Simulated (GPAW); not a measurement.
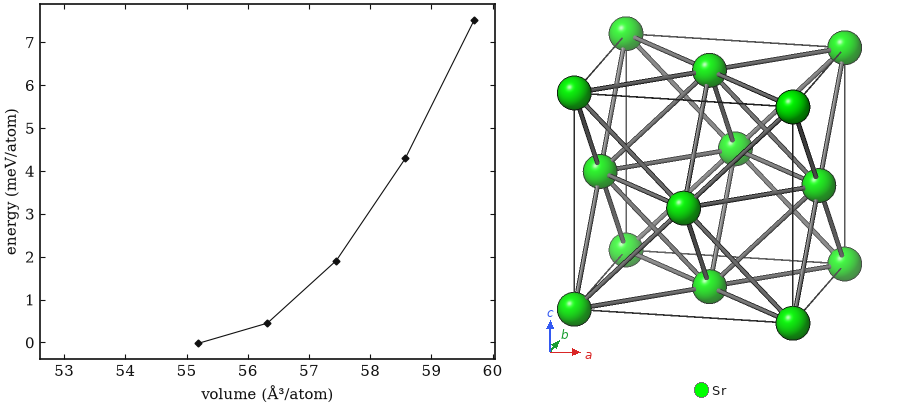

The picture above shows the energy against volume for Sr, space group Fm-3m (No. 225). The conventional cell is drawn beside the plot.

Cell as given: a = 4.303 Å, b = 4.303 Å, c = 4.303 Å, α = 60.00°, β = 60.00°, γ = 60.00°; 1 atom.

Method: PAW DFT in plane waves, on a grid or in atomic orbitals, no spin polarisation; energies at scaled volumes of the given cell, shape and fractions fixed, counted from the fit's minimum, third-order Birch-Murnaghan fit (GPAW 26.7.0). Level: BLYP with D3.

k mesh 8×8×8; occupations Fermi–Dirac; smearing width 0.05 eV; potentials PAW data sets made by gpaw setup for the functional; wave cutoff 600 eV; program settings basis pw.

The points at volume 52.94 Å³/atom and 54.07 Å³/atom are left out of the plot. What values does the calculation give there?

| volume (Å³/atom) | energy (meV/atom) |
| --- | --- |
| 52.94 | 2.65 |
| 54.07 | 0.73 |

The BLYP+D3 equation of state behind this took 48 s (wall time) on one thread of Intel Xeon Platinum 8488C (Sapphire Rapids). The host was shared, so the time is rough.
